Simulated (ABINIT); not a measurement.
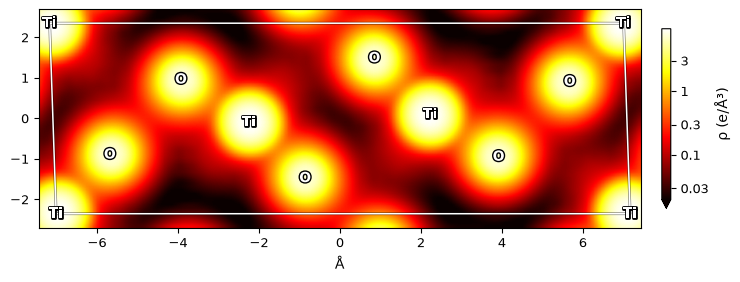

Figure. TiO₂. Valence charge density (pseudo) on the (010) plane of the conventional cell.

Space group C2/m; a structure from a database of computed crystals, not necessarily the ambient phase; computed pressure about 4 GPa in this cell.

The calculation used ABINIT, Kohn-Sham DFT of a periodic cell, PBE, JTH PAW PBE v2.0.

The density is the valence pseudo-density of a PAW calculation; it isn't the true density close to the nuclei.

```
Ti O
1.0
    -0.00113    0.48471   14.16693
    -2.96826    0.00000    0.00000
    -0.00021   -4.70761    0.00000
Ti O
6 12
Cartesian
  -1.4848 -2.1114 7.0835
  -0.0001 -2.3538 0.0000
  -1.4861 -0.0181 2.2402
  -0.0025 0.2242 9.3237
  -2.9682 -4.4473 4.8437
  -1.4846 -4.2050 11.9271
  -2.9672 -1.2093 7.9890
  -1.4825 -1.4517 0.9056
  -2.9681 -0.8447 3.1959
  -1.4846 -0.6023 10.2794
  -2.9675 -0.4636 12.7895
  -1.4828 -0.7060 5.7060
  -2.9675 -3.7592 1.3775
  -1.4839 -3.5169 8.4609
  -2.9680 -3.3784 10.9710
  -1.4833 -3.6207 3.8875
  -2.9668 -3.0138 6.1776
  -1.4832 -2.7714 13.2611
```

Read the bonding off the picture.

Answer. Atoms in the plane: Ti and O. Ti–O (1.97 Å): ρ at the midpoint is about 0.7 e/Å³. Between the atoms the lowest density in this plane is 0.02 e/Å³.

Does the calculation give a band gap?

Answer. It is gapped, with a Kohn–Sham gap of 2.3 eV on the k-point mesh (the band edges may lie off the mesh, which would make the gap smaller).

Time and hardware: the PBE single point behind this (9 atoms in its input) took 27 min of wall time on one thread of Arm Neoverse V1. Command: `abinit run.abi > log 2>&1`. The host was shared, so the time is rough.
